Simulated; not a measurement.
**H2O2: geometry optimisation from a Python script**

What geometry does H2O2 take? The task is a geometry optimisation, for H2O2. SMILES: OO.

Program: an electronic-structure code, driven from Python. Level of theory: CAM-B3LYP/def2-SVP. These are calculated values, not measurements.

**What was measured.**

Hydrogen peroxide is a twisted chain in which a single O–O bond joins two hydroxyl groups turned out of a common plane. In the gas the O–O bond is 1.4518 ± 0.0006 Å long and the O–H bond 0.962 ± 0.001 Å, with an H–O–O angle of 100.0 ± 0.1° and a dihedral angle of 113.7 ± 0.2° [2]. These are equilibrium parameters, fitted to the rotational constants of HOOH, HOOD and DOOD after coupled-cluster corrections for vibration [2]. They can be compared directly with a computed minimum, though they are not wholly independent of theory.

The measured rotational constants describe the vibrating molecule. For the ground state of HOOH, A, B and C are 301730.35, 26168.41 and 25158.11 MHz, and for DOOD 165084.51, 23328.73 and 22018.50 MHz, all quoted from earlier work [2]. Vibrational averaging places them below the constants of the static equilibrium structure, so a calculation at the minimum should give larger ones.

The two hydroxyl groups can also tunnel through the trans barrier between mirror-image forms, which splits the ground state. In HOOD, studied by submillimetre and far-infrared spectroscopy in a flowing gas of mixed isotopologues at room temperature, the splitting is 173461.54 ± 0.02 MHz [2], or roughly 6 cm⁻¹. The fit includes interaction between the two sublevels and gives each its own constants: A, B and C are 212836.71, 24848.38 and 23397.99 MHz in the lower, and 212665.34, 24812.97 and 23447.92 MHz in the upper, with fit uncertainties below 0.1 MHz [2]. A static calculation has no such splitting; it appears only when the torsional motion is solved on the potential. It also depends strongly on isotope, and in HOOH is roughly twice as large.

The infrared bands belong to H₂O₂ in ices and are doubtful as frequencies of the free molecule. After electron-irradiated water ice had been warmed to 170 K and most of the water had sublimed, the residue showed the asymmetric bend at 1389 cm⁻¹, the symmetric bend at 1454 cm⁻¹ and their combination at 2848 cm⁻¹ [3]. In the crystalline water ice at 12 K the combination band lay at 2851 ± 2 cm⁻¹ and was about 45 cm⁻¹ wide [3]. Hydrogen bonding stiffens the bends, the asymmetric one most, and so puts them well above their gas-phase positions. H₂¹⁸O₂, formed at 10 K in an ice grown from acetylene, ¹⁸O₂ and hydrogen atoms, absorbed at 832 and 1384 cm⁻¹ in reflection–absorption spectra [1]; the lower band is probably the O–O stretch.

Sources

[1] "Formation of complex molecules in translucent clouds: Acetaldehyde, vinyl alcohol, ketene, and ethanol via nonenergetic processing of C2H2 ice" (2020, arXiv:2002.06971)
[2] "Accidental Interaction in the Torsional Spectrum of Singly Deuterated Hydrogen Peroxide HOOD" (2021, arXiv:2105.09186)
[3] "Formation of Hydrogen, Oxygen, and Hydrogen Peroxide in Electron Irradiated Crystalline Water Ice" (2005, arXiv:astro-ph/0511548)

The values used for the comparison:

NIST CCCBDB Release 22 (SRD 101), experimental dipoles reports, for the gas of H2O2: dipole moment 1.77 D.

The results are compared with them further down.

**1. Starting point**

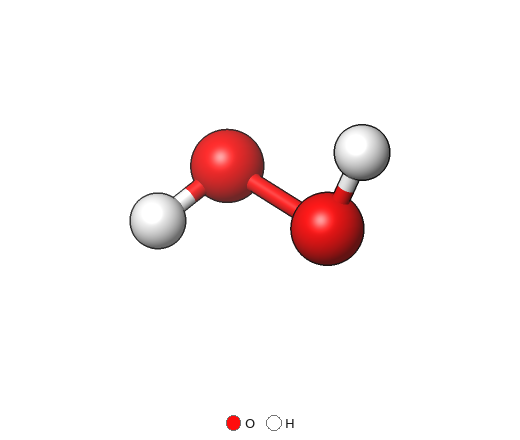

The starting structure, viewed from a chosen angle; oxygen red, hydrogen white.

The script reads h2o2.xyz:

```xyz
4

O    -0.65160    0.20350    0.32480
O     0.64730    0.21090   -0.32870
H    -1.14380   -0.22290   -0.40220
H     1.14810   -0.19160    0.40610
```

**2. The script**

Input file opt_h2o2.py:

```python
"""Geometry optimisation of H2O2."""

import itertools

import dft as az
from ase.data import atomic_numbers, covalent_radii
import numpy as np


def main() -> None:
    system = az.Crystal.molecule_from_extxyz("h2o2.xyz")

    setup = system.calculation().basis(gaussian="def2-SVP").functional("cam_b3lyp")
    symbols = [site.symbol for site in system.cartesian_sites]
    start = np.array([site.position_ang for site in system.cartesian_sites], dtype=float)
    def progress(event):
        if event["event"] == "relax_step":
            row = event["data"]
            print(f"step {row['step']:3d}  E = {row['lagrangian_ev']:.6f} eV  largest force component {row['allowed_force_max_ev_ang']:.4f} eV/A")


    summary = setup.relax(force_tolerance=0.02).session().plan().execute(on_event=progress).report
    end = np.array(summary["positions_ang"])

    print("reference energy %16.6f eV" % summary["reference_energy_ev"])
    print("total energy     %16.6f eV" % summary["free_energy_ev"])
    print("occupied orbitals outside the frozen core (up, down):", summary["n_occupied"], " frozen:", summary["n_frozen"], " virtual:", summary["n_virtual"])

    # pairs closer than 1.2 times the sum of covalent radii, before or after
    radius = [covalent_radii[atomic_numbers[s]] for s in symbols]
    span = lambda where, i, j: np.linalg.norm(where[i] - where[j])
    bonded = [(i, j) for i, j in itertools.combinations(range(len(symbols)), 2) if min(span(start, i, j), span(end, i, j)) < 1.2 * (radius[i] + radius[j])]
    print("pair        before    after (A)")
    for i, j in bonded:
        print(f"{symbols[i]}{i}-{symbols[j]}{j}".ljust(10), f"{span(start, i, j):8.4f} {span(end, i, j):8.4f}")
    with open("h2o2_opt.xyz", "w") as handle:
        handle.write(f"{len(symbols)}\nrelaxed H2O2\n")
        handle.writelines(f"{s:2s} {x:11.6f} {y:11.6f} {z:11.6f}\n" for s, (x, y, z) in zip(symbols, end))


if __name__ == "__main__":
    main()
```

**3. The input behind the calls**

The engine receives this input:

```yaml
crystal:
  periodic: [false, false, false]
  atoms:
    - { symbol: O, position_ang: [-0.6516, 0.2035, 0.3248] }
    - { symbol: O, position_ang: [0.6473, 0.2109, -0.3287] }
    - { symbol: H, position_ang: [-1.1438, -0.2229, -0.4022] }
    - { symbol: H, position_ang: [1.1481, -0.1916, 0.4061] }
basis:
  gaussian:
    orbitals: def2-SVP
hamiltonian:
  xc: cam_b3lyp
relax:
  f_tol: 0.02
```

**4. Running it**

Started as:

```bash
> python opt_h2o2.py
```

Log:

```text
step   1  E = -4119.025941 eV  largest force component 1.0606 eV/A
step   2  E = -4119.051817 eV  largest force component 0.4419 eV/A
step   3  E = -4119.053816 eV  largest force component 0.6119 eV/A
step   4  E = -4119.060545 eV  largest force component 0.0198 eV/A
reference energy     -4119.060601 eV
total energy         -4119.060601 eV
occupied orbitals outside the frozen core (up, down): [9, 9]  frozen: 0  virtual: [29, 29]
pair        before    after (A)
O0-O1        1.4540   1.4240
O0-H2        0.9760   0.9681
O1-H3        0.9761   0.9681
```

It took 2.7 s on 1 thread of Arm Neoverse V2, shared host; peak memory 0.16 GiB.

h2o2_opt.xyz, as written:

```xyz
4
relaxed H2O2
O    -0.649055    0.213389    0.295577
O     0.644547    0.221253   -0.299632
H    -1.162632   -0.233140   -0.393015
H     1.167140   -0.201602    0.397070
```

Lines on the test bed's own set-up are left out of the output.

**5. What the engine kept of the run**

From the engine's report, whether the script printed it or not:

```csv
item,value
SCF cycles in all,45
orbitals,38
total energy (eV),-4119.06060
```

**6. Path of the relaxation**

The steps of the relaxation:

| step | E - E(step 1) (eV) | largest force component (eV/Å) |
| --- | --- | --- |
| 1 | 0.0000 | 1.0606 |
| 2 | -0.0259 | 0.4419 |
| 3 | -0.0279 | 0.6119 |
| 4 | -0.0346 | 0.0198 |

Step 1 is the start.

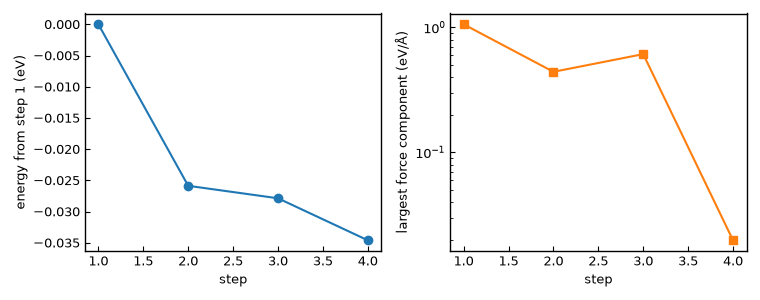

Energy and largest force along the relaxation.

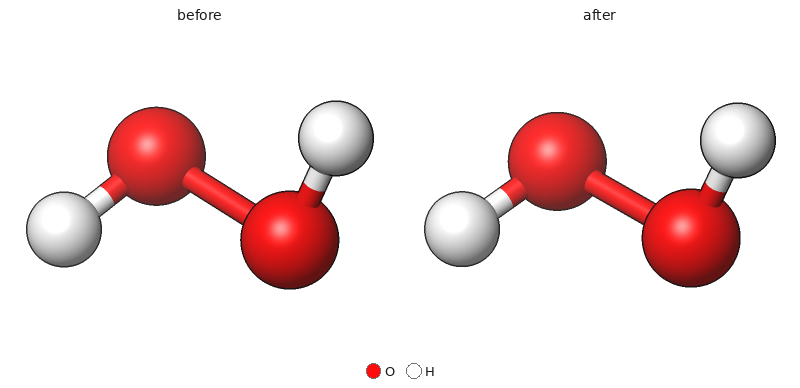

Before and after, at one scale. The change is too small to see at this scale.

Before: Bond lengths: O1–O2 1.454 Å, O1–H3 0.976 Å, O2–H4 0.976 Å. Angles: O1–O2–H4 96.8°, O2–O1–H3 96.8°.

After: Bond lengths: O1–O2 1.424 Å, O1–H3 0.968 Å, O2–H4 0.968 Å. Angles: O1–O2–H4 100.8°, O2–O1–H3 100.8°.

**7. Results**

```
                    quantity          value
                total energy  -4119.0606 eV
               dipole moment         1.60 D
     moves of the relaxation              3
               energy gained       0.035 eV
last largest force component    0.0198 eV/Å
```

**Reading.** After 3 moves the largest shift is 0.031 Å. A measured dipole moment of H2O2 is 1.77 D (NIST CCCBDB Release 22 (SRD 101), experimental dipoles); the calculated 1.60 D misses it by -9.8 %. The end point is the stationary point reached from this start; no frequency run checks that it is a minimum, and the basis set is modest.
